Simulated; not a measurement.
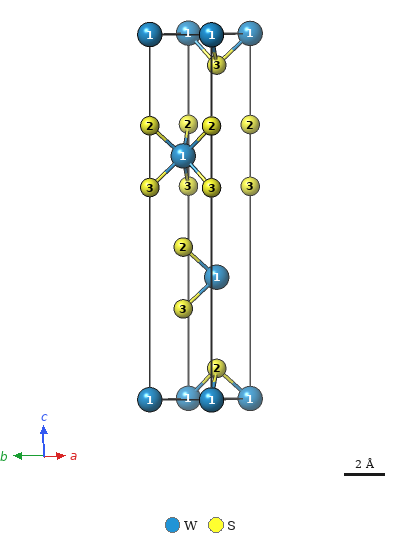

Figure 1. The input geometry (ball-and-stick view of the cell 3 times as large as that of the calculation, set on its symmetry axes, seen at an oblique angle; atoms are numbered from 1 in the order of the input). An atom can appear more than once, as a periodic image.

## Geometry relaxation, with input and output: WS$_{2}$ (part 1 of 2)

System: WS$_{2}$ (3 atoms in the cell).
Method: DFT LDA, scalar-relativistic, plane waves, PAW, no spin polarisation.

The structure derives from an entry of the Crystallography Open Database. Figures and captions count atoms from 1; the log counts them from 0 in places.

### Input
```yaml
crystal:
  lattice:
    - [1.579, 0.9116360751, 6.1633333333]
    - [-1.579, 0.9116360751, 6.1633333333]
    - [0.0, -1.8232721501, 6.1633333333]
  atoms:
    - { symbol: W, position: [0.0, 0.0, 0.0] }
    - { symbol: S, position: [0.2497, 0.2497, 0.2497] }
    - { symbol: S, position: [0.419, 0.419, 0.419] }
basis:
  ecutwfc: 420
kpoints:
  mp_grid: { grid: [12, 12, 12] }
hamiltonian:
  xc: lda
scf:
  occupations: { method: gaussian, width: 0.02 }
output:
  forces: true
  stress: true
  eigenvalues: true
relax:
  adjacent_minimum: "off"
  f_tol: 0.005
  max_steps: 80
  cell: { stress_tol: 0.05 }
```

Run as:
```bash
dft run input.yaml --threads 1 --pin off --max-ram 3072MiB --backend cpu --events-out ev --progress --plain --runs-dir out
```

### What the program printed
```
basis.fft_grid_basis auto: the FFT boxes are laid along the combinations [[1, 0, -1], [0, 1, -1], [0, 0, 1]] of the cell's own vectors, 3.158, 3.158 and 6.427 Å long. The dense box has 24×24×45 points. Along the cell's own vectors, as sized, it would have 45×45×45, 3.52 times as many. Of the 6 symmetry operations that the crystal satisfies within crystal.symmetry.tolerance (time reversal apart; of a slab, those that keep its plane) the dense box along the cell's own vectors carries 6, and the one as laid loses 4 of those. basis.fft_grid_basis: typed keeps the cell's own vectors: state it where this run's energies or levels are differenced outside the engine with another run's, or held beside a run that keeps those vectors.
Engine: dft, aarch64-unknown-linux-gnu
Pseudopotentials: kind: paw
Pseudopotential: W, paw, valence charge 14, recommended cutoff 420 eV (normal), W.paw
Pseudopotential: S, paw, valence charge 6, recommended cutoff 420 eV (normal), S.paw
Functional definition: SPW92
  exchange = slater_x
  correlation = pw_c
Crystal: 3 atoms, lattice volume = 53.232 Å³
Basis set: ecut = 420 eV, 1011 PW (Γ), FFT grids on a1−a3, a2−a3, a3
Bands: 17, of which v1, the nominal top of the filled ones, is band 13 counted from 1 (12 counted from 0)
Symmetry: 6 space group operations
Space group: R3m (ITA 160), of the structure as read, at distance tolerance 3.8e-5 Å
k-points: 189 of 1728 (time reversal used)
Non-local potential: W, projectors of the file, l = 0: 3, l = 1: 2, l = 2: 2, l = 3: 1
Non-local potential: S, projectors of the file, l = 0: 2, l = 1: 2, l = 2: 2
PAW form: soft (Blöchl's): semilocal exchange-correlation on the pseudo side does not see the compensation charge
PAW frozen core: W, regenerated for the run's functional, and the local potential with it (the file was generated under x = pbe(κ = 0.804, μ = 0.2195149727645171), c = pbe(β = 0.06672455060314922))
PAW frozen core: S, regenerated for the run's functional, and the local potential with it (the file was generated under x = pbe(κ = 0.804, μ = 0.2195149727645171), c = pbe(β = 0.06672455060314922))
PAW one-centre angular grid: W, 590 points (default); XC on 64 Gauss nodes
PAW one-centre angular grid: S, 110 points (default); XC on 64 Gauss nodes
Initial density: superposition of atomic densities (neutral atoms: chi_scale 0, normalization atom), corrected by the library's trained network
Initial wavefunctions: pseudopotential atomic-orbital guess
Functional: x = slater, c = lda
SCF iter   1: F=—  HF=-11871.678900 eV  |F-HF|=—  |Δ(HF+E_count)|=         —  Δρ=1.00e-2  dr2=8.47e-2  ethr=1.77e-3  ⟨swp⟩=6.0  Hψ=19092  notcnv=0
preconditioner: auto → none  [insulator: Δε(μ)=0.948 eV  Ē_g=8.715 eV  σ=0.020 eV  W_gap=1.00  n_scr=16 (ndim 8)  ℏωp=21.6 eV  f_vac=0.015  D(μ)=0.00/eV (n_scr^D=0)  ε∞_Penn≈7.1]
SCF iter   2: F=—  HF=-11871.706132 eV  |F-HF|=—  |Δ(HF+E_count)|=   2.72e-2  Δρ=1.17e-2  dr2=2.53e-1  ethr=3.26e-4  ⟨swp⟩=3.8  Hψ=8071  notcnv=0  recentre
SCF iter   3: F=—  HF=-11871.666297 eV  |F-HF|=—  |Δ(HF+E_count)|=   3.98e-2  Δρ=4.43e-3  dr2=8.05e-3  ethr=3.26e-4  ⟨swp⟩=3.0  Hψ=5713  notcnv=0
SCF iter   4: F=—  HF=-11871.665630 eV  |F-HF|=—  |Δ(HF+E_count)|=   6.67e-4  Δρ=9.78e-4  dr2=2.18e-4  ethr=3.10e-5  ⟨swp⟩=2.2  Hψ=5067  notcnv=0
SCF iter   5: F=—  HF=-11871.665656 eV  |F-HF|=—  |Δ(HF+E_count)|=   2.60e-5  Δρ=1.75e-4  dr2=3.41e-5  ethr=8.40e-7  ⟨swp⟩=2.0  Hψ=4590  notcnv=0
SCF iter   6: F=—  HF=-11871.665650 eV  |F-HF|=—  |Δ(HF+E_count)|=   5.27e-6  Δρ=1.07e-4  dr2=2.54e-6  ethr=1.31e-7  ⟨swp⟩=2.0  Hψ=4346  notcnv=0
SCF iter   7: F=—  HF=-11871.665650 eV  |F-HF|=—  |Δ(HF+E_count)|=   1.39e-7  Δρ=2.16e-5  dr2=1.88e-7  ethr=9.78e-9  ⟨swp⟩=2.0  Hψ=4839  notcnv=0
SCF iter   8: F=-11871.665650 eV  HF=-11871.665650 eV  |F-HF|=1.56e-8  |Δ(HF+E_count)|=   2.46e-8  Δρ=6.67e-6  dr2=2.43e-8  ethr=3.85e-10  ⟨swp⟩=5.0  Hψ=11639  notcnv=0
SCF 1 converged in 8 iterations: F = -11871.665650 eV  dr2 = 2.43e-8
  greatest PAW one-centre occupation: 1.000 electrons in one spin orbital (limit 2), on the W atom at site 0 (counted from 0), in its partial waves of l = 0
relax step   1: F+E_penalty+E_count = -11871.66565040 eV  Δ(F+E_penalty+E_count) = +0.000e0 eV  max|allowed force component| = 5.848e-1 eV/Å  Δτ_max = 0.0000 Å  P = -3.650 GPa  Ω = 53.232 Å³  (8 SCF iters, dr2 threshold 1.00e-7 eV, accepted)
Crystal: 3 atoms, lattice volume = 50.192 Å³
Basis set: ecut = 420 eV, 969 PW (Γ), FFT grids on a1−a3, a2−a3, a3
Initial density: handed on by an earlier stage of this run
Initial wavefunctions: those handed on with the density
iter 1 solved again at ethr=1.80e-4 eV; its pass at ethr=3.10e-3 eV (dr2=4.68e-2 eV) is discarded
SCF iter   1: F=—  HF=-11871.679706 eV  |F-HF|=—  |Δ(HF+E_count)|=         —  Δρ=4.83e-3  dr2=4.75e-2  ethr=1.80e-4  ⟨swp⟩=1.0  Hψ=20459  notcnv=0
preconditioner: auto → none  [insulator: Δε(μ)=0.867 eV  Ē_g=9.011 eV  σ=0.020 eV  W_gap=1.00  n_scr=10 (ndim 8)  ℏωp=22.2 eV  f_vac=0.003  D(μ)=0.00/eV (n_scr^D=0)  ε∞_Penn≈7.1]
SCF iter   2: F=—  HF=-11871.670922 eV  |F-HF|=—  |Δ(HF+E_count)|=   8.78e-3  Δρ=2.00e-3  dr2=2.67e-3  ethr=1.80e-4  ⟨swp⟩=2.8  Hψ=5537  notcnv=0
SCF iter   3: F=—  HF=-11871.670157 eV  |F-HF|=—  |Δ(HF+E_count)|=   7.66e-4  Δρ=9.05e-4  dr2=2.88e-4  ethr=1.03e-5  ⟨swp⟩=2.0  Hψ=5379  notcnv=0
SCF iter   4: F=—  HF=-11871.670106 eV  |F-HF|=—  |Δ(HF+E_count)|=   5.03e-5  Δρ=2.12e-4  dr2=9.92e-6  ethr=1.11e-6  ⟨swp⟩=2.0  Hψ=4777  notcnv=0
SCF iter   5: F=—  HF=-11871.670106 eV  |F-HF|=—  |Δ(HF+E_count)|=   6.18e-7  Δρ=2.97e-5  dr2=4.54e-7  ethr=3.81e-8  ⟨swp⟩=2.2  Hψ=4778  notcnv=0
SCF iter   6: F=-11871.670106 eV  HF=-11871.670106 eV  |F-HF|=5.55e-9  |Δ(HF+E_count)|=   9.75e-8  Δρ=5.13e-6  dr2=1.00e-8  ethr=1.15e-9  ⟨swp⟩=6.0  Hψ=15574  notcnv=0
SCF 2 converged in 6 iterations: F = -11871.670106 eV  dr2 = 1.00e-8
relax step   2: F+E_penalty+E_count = -11871.67010562 eV  Δ(F+E_penalty+E_count) = -4.455e-3 eV  max|allowed force component| = 1.797e-1 eV/Å  Δτ_max = 0.0464 Å  P = +2.427 GPa  Ω = 50.192 Å³  energy of the carried Pulay correction = +4.868e-4 eV  (6 SCF iters, dr2 threshold 3.00e-7 eV, accepted)
Crystal: 3 atoms, lattice volume = 51.670 Å³
Basis set: ecut = 420 eV, 999 PW (Γ), FFT grids on a1−a3, a2−a3, a3
iter 1 solved again at ethr=4.92e-5 eV; its pass at ethr=3.10e-3 eV (dr2=1.28e-2 eV) is discarded
SCF iter   1: F=—  HF=-11871.688572 eV  |F-HF|=—  |Δ(HF+E_count)|=         —  Δρ=2.45e-3  dr2=1.21e-2  ethr=4.92e-5  ⟨swp⟩=1.9  Hψ=20036  notcnv=0
preconditioner: auto → none  [insulator: Δε(μ)=0.913 eV  Ē_g=8.934 eV  σ=0.020 eV  W_gap=1.00  n_scr=16 (ndim 8)  ℏωp=21.9 eV  f_vac=0.010  D(μ)=0.00/eV (n_scr^D=0)  ε∞_Penn≈7.0]
SCF iter   2: F=—  HF=-11871.686264 eV  |F-HF|=—  |Δ(HF+E_count)|=   2.31e-3  Δρ=1.08e-3  dr2=8.10e-4  ethr=4.67e-5  ⟨swp⟩=2.8  Hψ=5541  notcnv=0
SCF iter   3: F=—  HF=-11871.686040 eV  |F-HF|=—  |Δ(HF+E_count)|=   2.24e-4  Δρ=5.03e-4  dr2=7.84e-5  ethr=3.12e-6  ⟨swp⟩=2.0  Hψ=4672  notcnv=0
SCF iter   4: F=—  HF=-11871.686026 eV  |F-HF|=—  |Δ(HF+E_count)|=   1.42e-5  Δρ=1.03e-4  dr2=2.20e-6  ethr=3.01e-7  ⟨swp⟩=2.1  Hψ=4693  notcnv=0
iter 5 did not close the SCF: its close was put off for the readings that it lacked (scf_convergence_deferred on its scf_iter line)
SCF iter   5: F=-11871.686026 eV  HF=-11871.686026 eV  |F-HF|=6.14e-8  |Δ(HF+E_count)|=   5.23e-8  Δρ=1.19e-5  dr2=8.63e-8  ethr=8.45e-9  ⟨swp⟩=2.1  Hψ=4778  notcnv=0
SCF iter   6: F=-11871.686026 eV  HF=-11871.686026 eV  |F-HF|=2.01e-9  |Δ(HF+E_count)|=   1.76e-8  Δρ=2.12e-6  dr2=2.79e-9  ethr=3.32e-10  ⟨swp⟩=2.8  Hψ=12419  notcnv=0
SCF 3 converged in 6 iterations: F = -11871.686026 eV  dr2 = 2.79e-9
relax step   3: F+E_penalty+E_count = -11871.68602560 eV  Δ(F+E_penalty+E_count) = -1.592e-2 eV  max|allowed force component| = 5.382e-2 eV/Å  Δτ_max = 0.0256 Å  P = -0.233 GPa  Ω = 51.670 Å³  energy of the carried Pulay correction = +2.467e-4 eV  (6 SCF iters, dr2 threshold 3.00e-7 eV, accepted)
Crystal: 3 atoms, lattice volume = 51.480 Å³
iter 1 solved again at ethr=3.47e-7 eV; its pass at ethr=3.10e-3 eV (dr2=9.01e-5 eV) is discarded
SCF iter   1: F=—  HF=-11871.686351 eV  |F-HF|=—  |Δ(HF+E_count)|=         —  Δρ=4.21e-4  dr2=7.36e-5  ethr=3.47e-7  ⟨swp⟩=3.3  Hψ=21146  notcnv=0
preconditioner: auto → none  [insulator: Δε(μ)=0.884 eV  Ē_g=8.933 eV  σ=0.020 eV  W_gap=1.00  n_scr=16 (ndim 8)  ℏωp=22.0 eV  f_vac=0.007  D(μ)=0.00/eV (n_scr^D=0)  ε∞_Penn≈7.0]
SCF iter   2: F=—  HF=-11871.686331 eV  |F-HF|=—  |Δ(HF+E_count)|=   1.93e-5  Δρ=1.90e-4  dr2=1.57e-5  ethr=2.83e-7  ⟨swp⟩=2.0  Hψ=4590  notcnv=0
SCF iter   3: F=—  HF=-11871.686329 eV  |F-HF|=—  |Δ(HF+E_count)|=   2.27e-6  Δρ=8.49e-5  dr2=1.99e-6  ethr=6.04e-8  ⟨swp⟩=2.4  Hψ=4450  notcnv=0
iter 4 did not close the SCF: its close was put off for the readings that it lacked (scf_convergence_deferred on its scf_iter line)
SCF iter   4: F=-11871.686329 eV  HF=-11871.686329 eV  |F-HF|=5.08e-8  |Δ(HF+E_count)|=   3.23e-7  Δρ=1.05e-5  dr2=7.20e-8  ethr=7.64e-9  ⟨swp⟩=2.4  Hψ=4644  notcnv=0
iter 5 did not close the SCF: its close was put off for the readings that it lacked (scf_convergence_deferred on its scf_iter line)
SCF iter   5: F=-11871.686329 eV  HF=-11871.686329 eV  |F-HF|=5.37e-10  |Δ(HF+E_count)|=   8.76e-9  Δρ=1.53e-6  dr2=9.35e-10  ethr=2.77e-10  ⟨swp⟩=2.0  Hψ=4375  notcnv=0
SCF iter   6: F=-11871.686329 eV  HF=-11871.686329 eV  |F-HF|=7.82e-11  |Δ(HF+E_count)|=  4.37e-11  Δρ=3.78e-7  dr2=1.03e-10  ethr=3.59e-12  ⟨swp⟩=1.0  Hψ=9111  notcnv=0
SCF 4 converged in 6 iterations: F = -11871.686329 eV  dr2 = 1.03e-10
relax step   4: F+E_penalty+E_count = -11871.68632889 eV  Δ(F+E_penalty+E_count) = -3.033e-4 eV  max|allowed force component| = 1.781e-2 eV/Å  Δτ_max = 0.0053 Å  P = -0.078 GPa  Ω = 51.480 Å³  energy of the carried Pulay correction = +2.771e-4 eV  (6 SCF iters, dr2 threshold 3.00e-7 eV, accepted)
Crystal: 3 atoms, lattice volume = 51.394 Å³
iter 1 solved again at ethr=6.86e-8 eV; its pass at ethr=3.10e-3 eV (dr2=1.78e-5 eV) is discarded
SCF iter   1: F=—  HF=-11871.686377 eV  |F-HF|=—  |Δ(HF+E_count)|=         —  Δρ=1.82e-4  dr2=1.48e-5  ethr=6.86e-8  ⟨swp⟩=3.3  Hψ=21002  notcnv=0
preconditioner: auto → none  [insulator: Δε(μ)=0.875 eV  Ē_g=8.937 eV  σ=0.020 eV  W_gap=1.00  n_scr=16 (ndim 8)  ℏωp=22.0 eV  f_vac=0.007  D(μ)=0.00/eV (n_scr^D=0)  ε∞_Penn≈7.0]
SCF iter   2: F=—  HF=-11871.686373 eV  |F-HF|=—  |Δ(HF+E_count)|=   3.88e-6  Δρ=8.05e-5  dr2=2.79e-6  ethr=5.71e-8  ⟨swp⟩=2.0  Hψ=4604  notcnv=0
SCF iter   3: F=—  HF=-11871.686372 eV  |F-HF|=—  |Δ(HF+E_count)|=   4.08e-7  Δρ=3.72e-5  dr2=3.67e-7  ethr=1.07e-8  ⟨swp⟩=2.2  Hψ=4273  notcnv=0
iter 4 did not close the SCF: its close was put off for the readings that it lacked (scf_convergence_deferred on its scf_iter line)
SCF iter   4: F=-11871.686372 eV  HF=-11871.686372 eV  |F-HF|=1.06e-8  |Δ(HF+E_count)|=   5.29e-8  Δρ=5.45e-6  dr2=1.65e-8  ethr=1.41e-9  ⟨swp⟩=2.6  Hψ=4898  notcnv=0
iter 5 did not close the SCF: its close was put off for the readings that it lacked (scf_convergence_deferred on its scf_iter line)
SCF iter   5: F=-11871.686372 eV  HF=-11871.686372 eV  |F-HF|=1.27e-10  |Δ(HF+E_count)|=   2.07e-9  Δρ=6.57e-7  dr2=1.99e-10  ethr=6.35e-11  ⟨swp⟩=2.3  Hψ=4268  notcnv=0
SCF iter   6: F=-11871.686372 eV  HF=-11871.686372 eV  |F-HF|=1.64e-11  |Δ(HF+E_count)|=  1.27e-11  Δρ=1.61e-7  dr2=1.97e-11  ethr=1.00e-12  ⟨swp⟩=1.6  Hψ=8760  notcnv=0
SCF 5 converged in 6 iterations: F = -11871.686372 eV  dr2 = 1.97e-11
```

Cost: a run of the LDA cell relaxation behind this (3 atoms in its input) took 3.3 min of wall time on one thread of AMD EPYC 7R43 (Zen 3), with a peak memory of 0.52 GiB. The host was shared, so the time is rough. The program was a development build.
